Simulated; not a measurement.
# The band structure of KNbO₃

KNbO₃, tetragonal, space group P4mm (No. 99), with a = 3.996 Å and c = 4.063 Å. These bands were taken from an LDA calculation by the program (a plane-wave cutoff of 420 eV and 6 × 6 × 6 k-points). Dots are the computed points. Zero is the top of the valence band.

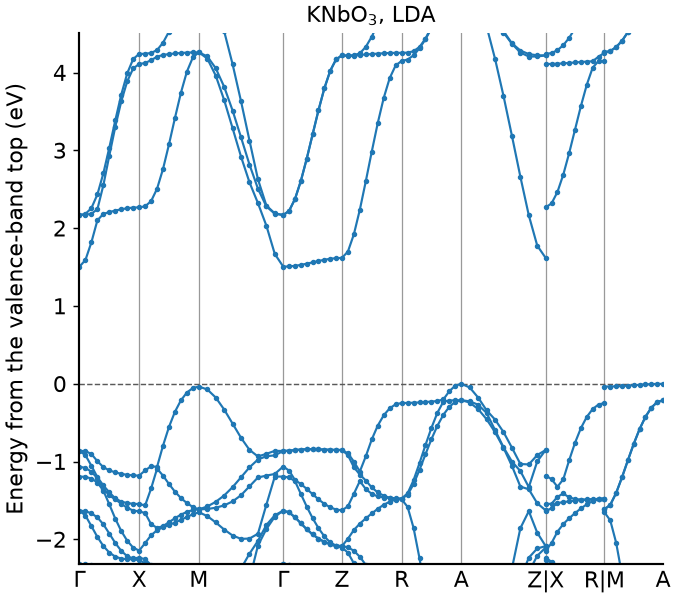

**Where on the path is the highest filled state?** At A.

**Where does the lowest empty state lie?** At Γ.

**Is the gap on this path direct, and how large is it?** Indirect, 1.51 eV; the smallest vertical gap is 2.37 eV.

LDA as a rule gives too small a gap, so the measured one is probably larger.

The run (SCF and bands, LDA, KNbO3, 5 atoms, k-mesh 6×6×6, cutoff 420 eV) took 3.5 s on 1 × NVIDIA H100 80GB HBM3 (shared by up to 6 runs) with 2 threads of AMD EPYC 7R13 (Zen 3), shared host.
